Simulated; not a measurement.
# Bands by layer and vacuum level of the (001) face of LiPb (slab Li3Pb2), part 3 of 3

Wanted: the bands by layer, the work function or ionisation potential, and valence spectra of the (001) face of LiPb (slab Li3Pb2). Spin–orbit coupling is left out of the bands unless a step names it.

DFT, LDA, plane-wave PAW, default files, scalar-relativistic.

So far, work function, upper face (eV): step 3 (relaxing the atoms) 3.02.

## (4) Layer-resolved bands, DOS and potential (continued)

Maxima picked by a test of local sharpness, so broad peaks and shoulders can be missing; peaks within 0.45 eV of a curve's cut are left out. Valence peaks, by row:

```
photon energy (eV)  binding energy (eV)  height (% of the maximum within 13 eV)  main shell  its share (%)
              21.2                  9.1                                   25.75       Pb 6s           58.2
              21.2                  2.3                                     100       Pb 6p          94.67
              21.2                 1.25                                   76.22       Pb 6p          93.63
               100                 16.7                                   30982       Pb 5d          99.99
               100                 9.15                                   86.38       Pb 6s          57.99
               100                 2.35                                     100       Pb 6p          74.42
               100                 1.15                                   79.59       Pb 6p           69.1
              1487                 16.7                                   13386       Pb 5d          99.98
              1487                  9.1                                     100       Pb 6s          85.72
              1487                 8.15                                   86.01       Pb 6s           86.1
              1487                  2.3                                   89.78       Pb 6p          87.01
              1487                 1.25                                    72.2       Pb 6p          81.55
              2984                 16.7                                   10596       Pb 5d          99.98
              2984                  9.1                                     100       Pb 6s          87.31
              2984                 8.15                                   86.37       Pb 6s          87.33
              2984                  2.3                                   92.92       Pb 6p          88.42
              2984                 1.25                                   74.57       Pb 6p          83.05
              5950                 16.7                                    6264       Pb 5d          99.97
              5950                  9.1                                     100       Pb 6s          90.37
              5950                  8.1                                   86.74       Pb 6s          90.16
              5950                  2.3                                   87.41       Pb 6p          88.99
              5950                 1.25                                   70.44       Pb 6p          83.24
```

From the Fermi level. Planar mean, electrostatic potential against z:

```
z (Å)  planar mean, electrostatic potential (eV)
    0                                       3.03
    2                                       3.03
    4                                       3.03
    6                                       2.95
    8                                    -0.0641
   10                                      -9.36
   12                                      -1.46
   14                                      -4.52
   16                                       2.43
   18                                       3.02
   20                                       3.03
   22                                       3.03
```

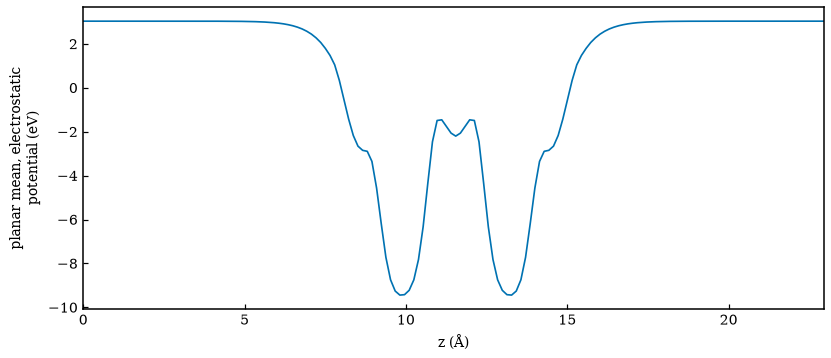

Planar mean, electrostatic potential against z.

Sums over each group's atoms; left-over states aren't shared out by site. Site centres, by row:

```
       group  element  shell  occupied states  centre of occupied part (eV)  centre up to the window's top (eV)
     layer 1       Li     2s           0.3943                         -4.16                              0.6758
     layer 2       Pb     6s            1.747                        -7.903                              -7.067
     layer 2       Pb     6p            3.058                        -2.431                             -0.6308
     layer 2       Pb     5d            9.988                         -16.7                              -16.68
     layer 3       Li     2s           0.3582                        -6.942                               -1.32
other layers       Pb     6s            1.747                        -7.903                              -7.067
other layers       Pb     6p            3.058                        -2.431                             -0.6308
other layers       Pb     5d            9.988                         -16.7                              -16.68
other layers       Li     2s           0.3943                         -4.16                              0.6758
```

Window up to 4.3 eV. Shell moments, by row:

```
element  shell  occupied states an atom  centre of occupied part (eV)  rms width of occupied part (eV)  centre up to the window's top (eV)  rms width up to the window's top (eV)
     Li     2s                   0.3823                        -5.029                            4.161                              0.2569                                  4.124
     Pb     6s                    1.747                        -7.903                            2.419                              -7.067                                  3.507
     Pb     6p                    3.058                        -2.431                            2.078                             -0.6308                                   2.78
     Pb     5d                    9.988                         -16.7                           0.4763                              -16.68                                 0.7138
     Li    2p*                  0.08327                        -1.926                            2.072                               2.942                                  1.502
```

Recipe: projected DOS times atomic cross section and asymmetry factor (unpolarised light, 90° from the beam), occupied states only, Fermi edge at 300 K, a Lorentzian width of 0.2 eV growing by 0 eV per eV of binding energy, and a resolution of 0.35 eV. Each atom is damped by exp[−depth/(λ cos θ)], θ = 0° from the normal, λ from the universal curve. Curves are cut 10 eV under the photon energy, above any shell that the free atom's threshold puts out of reach, or at the lower edge of the window: 11.2 eV at 21.2 eV, 18.9 eV at 100 eV, 18.9 eV at 1486.7 eV, 18.9 eV at 2984.3 eV and 18.9 eV at 5950 eV. A star in tables and legends marks shells that hold the states left over by the projection (0.8 % of the filled ones), a stand-in for orbitals that the files don't project on. Matrix elements of the solid and inelastic losses aren't modelled, nor non-dipole terms, which matter above 3 keV.

How the area divides among the shells (%):

```
shell  21.2 eV  100 eV  1486.7 eV  2984.3 eV  5950 eV
Li 2s      7.4     0.3        0.0        0.0      0.0
Pb 6s     12.1     0.6        2.4        3.1      5.2
Pb 6p     80.3     1.0        2.3        3.0      4.7
Pb 5d      0.0    98.0       95.2       93.9     90.1
```

Regions along c: top from 12.9 to 19.1 Å, middle from 10.7 to 12.4 Å.

States with weight above 0.08 nearest the zero at M of the zone, within the window kept, -8.0 to 2.9 eV (levels that the program groups as degenerate share a row):

```
E (eV)  weight, total  weight, top  weight, middle
 -7.46           1.00         0.28            0.25
 -6.31           1.00         0.37            0.10
 -2.92           2.00         0.56            0.55
 -1.74           2.00         0.79            0.14
  0.19           1.00         0.29            0.36
  2.14           1.00         0.29            0.23
  2.27           1.00         0.33            0.15
  2.78           2.00         0.65            0.61
```

States with weight above 0.08 nearest the zero at Γ of the zone, within the window kept, -8.0 to 2.9 eV (levels that the program groups as degenerate share a row):

```
E (eV)  weight, total  weight, top  weight, middle
 -3.27           1.00         0.31            0.33
 -1.12           1.00         0.41            0.10
  0.78           1.00         0.45            0.08
  2.00           2.00         0.55            0.58
  2.02           1.00         0.39            0.09
```

States with weight above 0.08 nearest the zero at X of the zone, within the window kept, -8.0 to 2.9 eV (levels that the program groups as degenerate share a row):

```
E (eV)  weight, total  weight, top  weight, middle
 -7.98           1.00         0.37            0.10
 -4.06           1.00         0.30            0.23
 -3.30           1.00         0.36            0.10
 -2.11           1.00         0.30            0.35
  0.77           1.00         0.37            0.14
  2.08           1.00         0.43            0.11
  2.37           1.00         0.47            0.03
```

The largest force component on a free atom is 0.073 eV/Å, so the geometry isn't quite at rest for these settings. At the Fermi level the DOS is 1.59 states/eV a cell, and on the broadened curves Pb 6p holds 66 % of the total there.

## (5) Core levels by total-energy differences

System of this step: Li3Pb2. The cell holds 20 atoms: 12 Li and 8 Pb. Its edges and angles: a = 7.084 Å, b = 7.084 Å, c = 23.084 Å, α = 90.0°, β = 90.0°, γ = 90.0°. It derives from LiPb. How the cell was made: not stoichiometric; both faces alike. Regions: L1, 4 atoms (4 Li); L2, 4 atoms (4 Pb); L3, 4 atoms (4 Li); rest, 8 atoms (4 Pb and 4 Li). Vacuum lies along c.

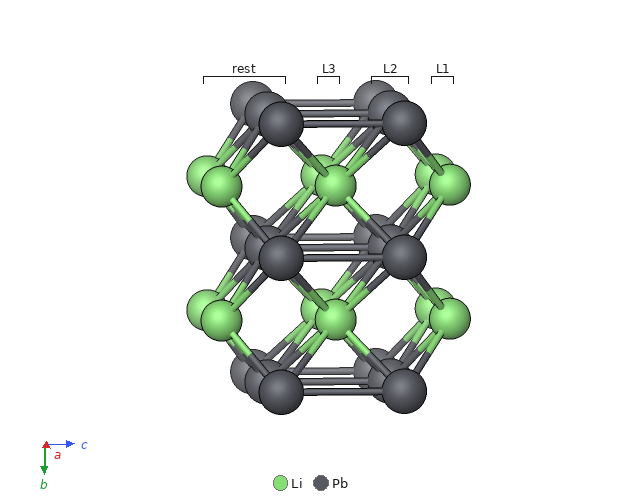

The cell of this step (lithium green, lead dark grey). Some periodic images of atoms are drawn too.

Core levels are what XPS measures. Each chosen atom gets a core hole in a self-consistent pass of its own, in a cell repeated 2×2×1 to part the hole from its images.

The input, input.yaml:

```yaml
crystal:
  lattice:
    - [7.0836855128, 0.0, 0.0]
    - [0.0, 7.0836855128, 0.0]
    - [0.0, 0.0, 23.0836855128]
  atoms:
    - { symbol: Li, position: [0.25, 0.25, 0.6310961839] }
    - { symbol: Li, position: [0.25, 0.75, 0.6310961839] }
    - { symbol: Li, position: [0.75, 0.25, 0.6310961839] }
    - { symbol: Li, position: [0.75, 0.75, 0.6310961839] }
    - { symbol: Pb, position: [0.5, 0.5, 0.5705999629] }
    - { symbol: Pb, position: [0.5, 1.0, 0.5705999629] }
    - { symbol: Pb, position: [1.0, 0.5, 0.5705999629] }
    - { symbol: Pb, position: [1.0, 1.0, 0.5705999629] }
    - { symbol: Li, position: [0.25, 0.25, 0.5] }
    - { symbol: Li, position: [0.25, 0.75, 0.5] }
    - { symbol: Li, position: [0.75, 0.25, 0.5] }
    - { symbol: Li, position: [0.75, 0.75, 0.5] }
    - { symbol: Pb, position: [0.5, 0.5, 0.4294000371] }
    - { symbol: Pb, position: [0.5, 1.0, 0.4294000371] }
    - { symbol: Pb, position: [1.0, 0.5, 0.4294000371] }
    - { symbol: Pb, position: [1.0, 1.0, 0.4294000371] }
    - { symbol: Li, position: [0.25, 0.25, 0.3689038161] }
    - { symbol: Li, position: [0.25, 0.75, 0.3689038161] }
    - { symbol: Li, position: [0.75, 0.25, 0.3689038161] }
    - { symbol: Li, position: [0.75, 0.75, 0.3689038161] }
kpoints:
  mp_grid: { grid: [6, 6, 1] }
scf:
  occupations: { method: fermi_dirac, width: 0.05 }
  n_extra_bands: 8
hamiltonian:
  xc: lda
  pseudopotentials: { kind: paw }
output:
  forces: true
  write_potential: true
  volumetric_format: []
  core_levels:
    shells: { Pb: "4f", Li: "1s" }
    counted_from: fermi_level
    add_spin: always
```

On the command line:

```console
$ dft run input.yaml --threads 2 --pin off --max-ram 4096MiB --backend cpu --events-out ev --progress --plain --runs-dir out
```

Numbers of over 12 decimals in the logs are rounded to 6 here.

Output:

```text
Error: pseudopotential record <dir> output.core_levels.shells: no 1s core hole can be made of this Li record: its frozen core holds no 1s shell, nor is that a full one between the 1s and the outermost: it holds none.
Fix: name a PAW record that freezes 1s for Li under hamiltonian.pseudopotentials.paw (`Li: <path>`).
```

Wall time 0.13 s (2 threads of Arm Neoverse V2, shared host); peak memory 0.1 GiB.

The run ended with an error.

The program's message: “Error: pseudopotential record <dir> output.core_levels.shells: no 1s core hole can be made of this Li record: its frozen core holds no 1s shell, nor is that a full one between the 1s and the outermost …”

## (6) Density and potential on the grid

System of this step: Li3Pb2. The cell holds 5 atoms: 3 Li and 2 Pb. Its edges and angles: a = 3.542 Å, b = 3.542 Å, c = 23.084 Å, α = 90.0°, β = 90.0°, γ = 90.0°. It derives from LiPb. How the cell was made: not stoichiometric; both faces alike. Regions: L1, 1 atom (1 Li); L2, 1 atom (1 Pb); L3, 1 atom (1 Li); rest, 2 atoms (1 Pb and 1 Li). Vacuum lies along c.

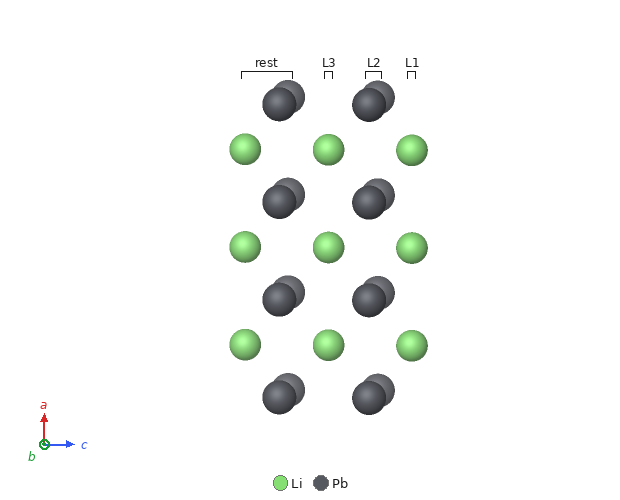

The cell of this step (lithium green, lead dark grey). 3×1×1 cells are drawn. Some periodic images of atoms are drawn too.

The density, the localisation function and the potential are written on the grid, to look at the bonding.

The input, input.yaml:

```yaml
crystal:
  lattice:
    - [3.5418427564, 0.0, 0.0]
    - [0.0, 3.5418427564, 0.0]
    - [0.0, 0.0, 23.0836855128]
  atoms:
    - { symbol: Li, position: [0.5, 0.5, 0.6310961839] }
    - { symbol: Pb, position: [1.0, 1.0, 0.5705999629] }
    - { symbol: Li, position: [0.5, 0.5, 0.5] }
    - { symbol: Pb, position: [1.0, 1.0, 0.4294000371] }
    - { symbol: Li, position: [0.5, 0.5, 0.3689038161] }
kpoints:
  mp_grid: { grid: [10, 10, 1] }
scf:
  occupations: { method: fermi_dirac, width: 0.05 }
  n_extra_bands: 8
hamiltonian:
  xc: lda
  pseudopotentials: { kind: paw }
output:
  forces: true
  write_density: true
  write_potential: true
  elf: true
  volumetric_format: npy
```

Output:

```text
[...]
Crystal: 5 atoms, lattice volume = 289.577 Å³
Basis set: ecut = 420 eV, 5641 PW (Γ)
Bands: 27, of which v1, the nominal top of the filled ones, is band 19 counted from 1 (18 counted from 0)
Symmetry: 16 space group operations
[...]
k-points: 21 of 100
[...]
SCF iter   1: F=—  HF=-23810.535387 eV  |F-HF|=—  |Δ(HF+E_count)|=         —  Δρ=3.28e-3  dr2=3.52e-2  ethr=1.77e-3  ⟨swp⟩=9.9  Hψ=3555  notcnv=0  defer=6
[...]
SCF iter   7: F=-23810.517273 eV  HF=-23810.517273 eV  |F-HF|=2.72e-9  |Δ(HF+E_count)|=   2.48e-8  Δρ=1.38e-6  dr2=1.39e-8  ethr=2.70e-10  ⟨swp⟩=16.9  Hψ=4544  notcnv=0
SCF 1 converged in 7 iterations: F = -23810.517273 eV  dr2 = 1.39e-8
[...]
SCF converged after 7 iterations
Free energy (F): -23810.517273 eV
[...]
Internal energy: -23810.505565 eV  (E = F + TS)
E sigma→0 (E₀):  -23810.511419 eV
Entropy (-TS):   -0.011708 eV (-2.342 meV/atom)
Fermi energy:    0.698781 eV
[...]
--- Forces (eV/Å), atoms counted from 1 ---
  atom   1  Li     0.00000000     0.00000000     0.02871475
  atom   2  Pb     0.00000000     0.00000000     0.07324795
  atom   3  Li     0.00000000     0.00000000     0.00000000
  atom   4  Pb     0.00000000     0.00000000    -0.07324795
  atom   5  Li     0.00000000     0.00000000    -0.02871475
  max |Σ_I F_I| component: 6.31e-30 eV/Å
--- Band table (eV; the first three rows and the last of 21) ---
  k-point 0: bands = [... 15 lower, -2.5756, -0.4181, 1.4817, 2.6969, 2.6969, 2.7210, 3.6311, 3.9363, ... 4 higher]
  k-point 1: bands = [... 15 lower, -2.4887, -0.3167, 1.5814, 1.6901, 2.6541, 2.8392, 2.9540, 3.7491, ... 4 higher]
  k-point 2: bands = [... 15 lower, -2.2449, -0.0535, -0.0360, 0.9293, 1.9014, 3.1776, 3.2555, 4.0993, ... 4 higher]
  k-point 20: bands = [... 15 lower, -2.2220, -2.2220, -1.0378, -1.0378, 0.8920, 2.8394, 2.9681, 3.4796, ... 4 higher]
```

It took 4.5 s on 2 threads; peak memory 0.51 GiB; 8.7 s of CPU time.

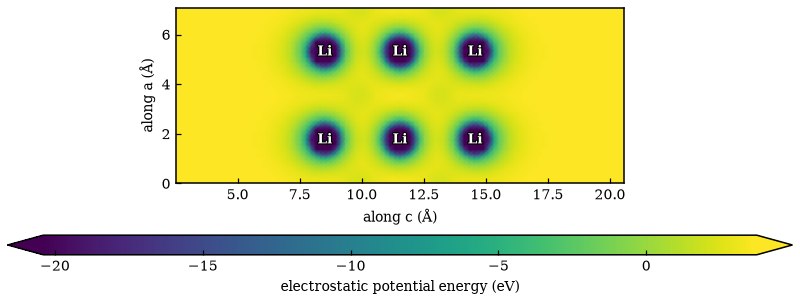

Electrostatic potential energy in the ca plane at fractional y = 0.500, with atoms of Li within 0.2 Å of it. With pseudopotentials it is smooth inside the atoms' cores, unlike the true potential. The far vacuum is left out of the map.

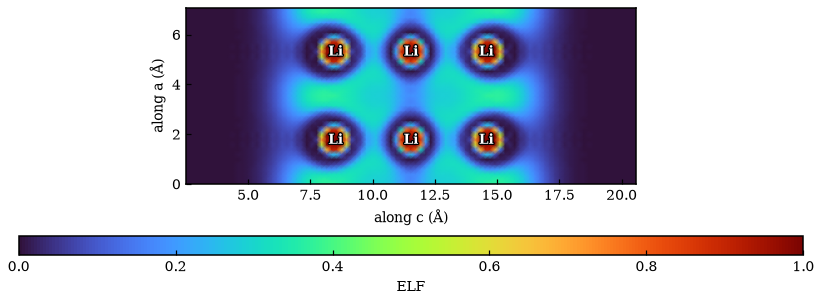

ELF in the ca plane at fractional y = 0.500, with atoms of Li within 0.2 Å of it. It is the smooth field of the valence electrons, not physical close to the nuclei. The far vacuum is left out of the map.

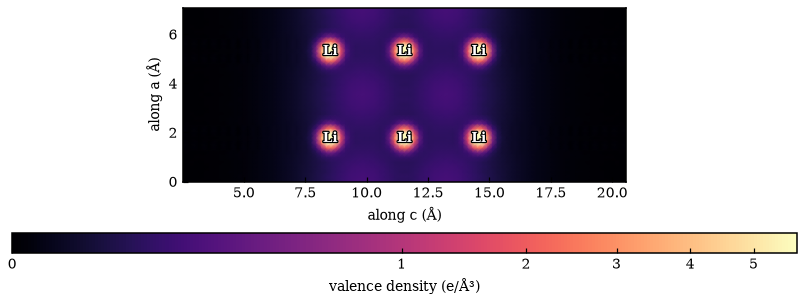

Valence density in the ca plane at fractional y = 0.500, with atoms of Li within 0.2 Å of it. It is the smooth field of the valence electrons, not physical close to the nuclei. The colour scale is stretched toward low values. The far vacuum is left out of the map.

## (7) Constant-energy maps

Analysers record intensity over the zone at fixed energy, so the same weights are taken on a square grid of wave vectors.

input.yaml, the sections that differ from step 6:

```yaml
output:
  forces: true
  write_potential: true
  volumetric_format: []
  eigenstates:
    kpoints:
      - [0.379928, 0.379928, 0.0]
      - [0.4419352, 0.379928, 0.0]
      - [-0.4960576, 0.379928, 0.0]
      - [-0.4340504, 0.379928, 0.0]
      - [-0.3720432, 0.379928, 0.0]
      - [-0.310036, 0.379928, 0.0]
      # [... 58 more points ...]
      - [0.0, -0.0620072, 0.0]
      - [0.0, 0.0, 0.0]
    e_range: [-3.0, 1.5]
    unfold:
      supercell_matrix: [[1, 0, 0], [0, 1, 0], [0, 0, 1]]
      layers:
        axis: 3
        edges: [0.173283, 0.442462, 0.461641, 0.538359, 0.557538, 0.826717]
# crystal, kpoints, scf, hamiltonian: as in step 6
```

Output:

```text
[...]
Crystal: 5 atoms, lattice volume = 289.577 Å³
Basis set: ecut = 420 eV, 5641 PW (Γ)
Bands: 27, of which v1, the nominal top of the filled ones, is band 19 counted from 1 (18 counted from 0)
Symmetry: 16 space group operations
[...]
k-points: 21 of 100
[...]
SCF iter   1: F=—  HF=-23810.535387 eV  |F-HF|=—  |Δ(HF+E_count)|=         —  Δρ=3.28e-3  dr2=3.52e-2  ethr=1.77e-3  ⟨swp⟩=9.9  Hψ=3555  notcnv=0  defer=6
[...]
SCF iter   7: F=-23810.517273 eV  HF=-23810.517273 eV  |F-HF|=2.72e-9  |Δ(HF+E_count)|=   2.48e-8  Δρ=1.38e-6  dr2=1.39e-8  ethr=2.70e-10  ⟨swp⟩=16.9  Hψ=4544  notcnv=0
SCF 1 converged in 7 iterations: F = -23810.517273 eV  dr2 = 1.39e-8
[...]
SCF converged after 7 iterations
Free energy (F): -23810.517273 eV
[...]
Internal energy: -23810.505565 eV  (E = F + TS)
E sigma→0 (E₀):  -23810.511419 eV
Entropy (-TS):   -0.011708 eV (-2.342 meV/atom)
Fermi energy:    0.698781 eV
[...]
--- Forces (eV/Å), atoms counted from 1 ---
  atom   1  Li     0.00000000     0.00000000     0.02871475
  atom   2  Pb     0.00000000     0.00000000     0.07324795
  atom   3  Li     0.00000000     0.00000000     0.00000000
  atom   4  Pb     0.00000000     0.00000000    -0.07324795
  atom   5  Li     0.00000000     0.00000000    -0.02871475
  max |Σ_I F_I| component: 6.31e-30 eV/Å
--- Band table (eV; the first three rows and the last of 21) ---
  k-point 0: bands = [... 15 lower, -2.5756, -0.4181, 1.4817, 2.6969, 2.6969, 2.7210, 3.6311, 3.9363, ... 4 higher]
  k-point 1: bands = [... 15 lower, -2.4887, -0.3167, 1.5814, 1.6901, 2.6541, 2.8392, 2.9540, 3.7491, ... 4 higher]
  k-point 2: bands = [... 15 lower, -2.2449, -0.0535, -0.0360, 0.9293, 1.9014, 3.1776, 3.2555, 4.0993, ... 4 higher]
  k-point 20: bands = [... 15 lower, -2.2220, -2.2220, -1.0378, -1.0378, 0.8920, 2.8394, 2.9681, 3.4796, ... 4 higher]
```

Wall time 14 s (2 threads); peak memory 0.56 GiB.

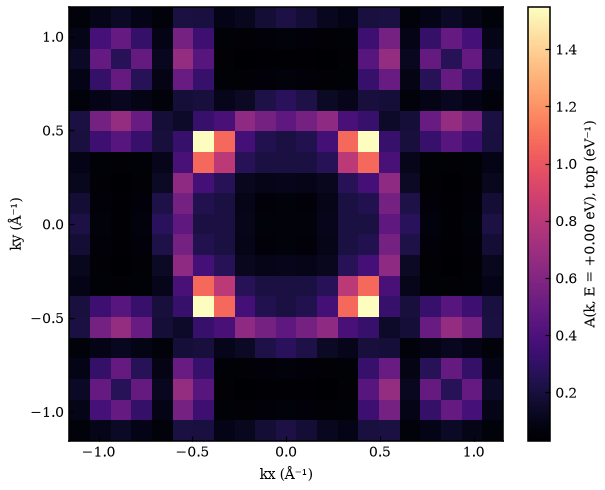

A(k, E = +0.00 eV), top over kx and ky. Zero: Fermi level; centre [0, 0, 0]; axes [1, 0, 0], [0, 1, 0].

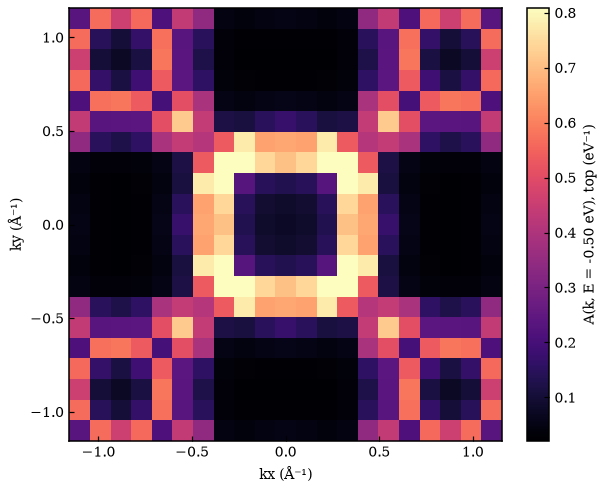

A(k, E = -0.50 eV), top over kx and ky. Zero: Fermi level; centre [0, 0, 0]; axes [1, 0, 0], [0, 1, 0].

Levels are drawn here with a half width of 0.2 eV, so heights of A(k,E) don't compare between steps with other widths.

In the map at +0.00 eV the intensity peaks 0.62 Å⁻¹ from the map's centre (the map runs past the first zone), and 17 % of the points pass 30 % of that peak; the grid step of 0.11 Å⁻¹ is coarse against sharp contours.

## (8) Outcome

```
work function          : 3.03 eV
states held at the top : 2.37 eV at X (47 % on each face)
```

**Reading.** The Fermi level of the (001) face of LiPb (slab Li3Pb2) lies 3.03 eV below the vacuum. 1 level of weight over 0.3 between −3.0 and 3.0 eV at the labelled points keeps to the outer layers (over 36 % in the top region, under 6 % in the middle), as surface states do (in so thin a slab a quantum-well level with a node in the middle can look the same); it lies at 2.37 eV (X), an empty state that only inverse or two-photon photoemission would see. At 21.2 eV the valence spectrum has its highest listed peaks within 10.8 eV at 1.2 eV (Pb 6p), 2.3 eV (Pb 6p) and 9.1 eV (Pb 6s). At 1486.7 eV the valence spectrum has its highest listed peaks within 13 eV at 1.2 eV (Pb 6p), 2.3 eV (Pb 6p), 8.2 eV (Pb 6s) and 9.1 eV (Pb 6s), and the deeper Pb 5d line at 16.7 eV is higher still (without the spin–orbit splitting that a measurement shows). The shell named is the one with most of the intensity, cross sections included, not always the one with most states there. Semilocal functionals put filled localised shells such as Pb 5d too near the top of the filled states. Small or evenly spaced maxima in the DOS and spectra can be ripples of the k-mesh or the slab's few quantum-well levels. Spin–orbit coupling is left out, which matters for the heavy atoms here. The slab's own atoms span 6.1 Å, so bulk bands appear as a few quantum-well levels, and states of the two faces can mix.

[Logs are printed without paths, hosts, clocks, repeated set-up lines and the standing remarks that a program may print on its own settings, such as how far it seeks lower states.]

[Hosts, paths, dates, database ids (printed as entryN), source tags and the programs' standing remarks are cut or masked in the printed files.]

[Maps of the electrostatic potential energy from the program leave out the sawtooth potential of an applied field or a dipole correction, so their vacuum need not be flat; work functions include it.]
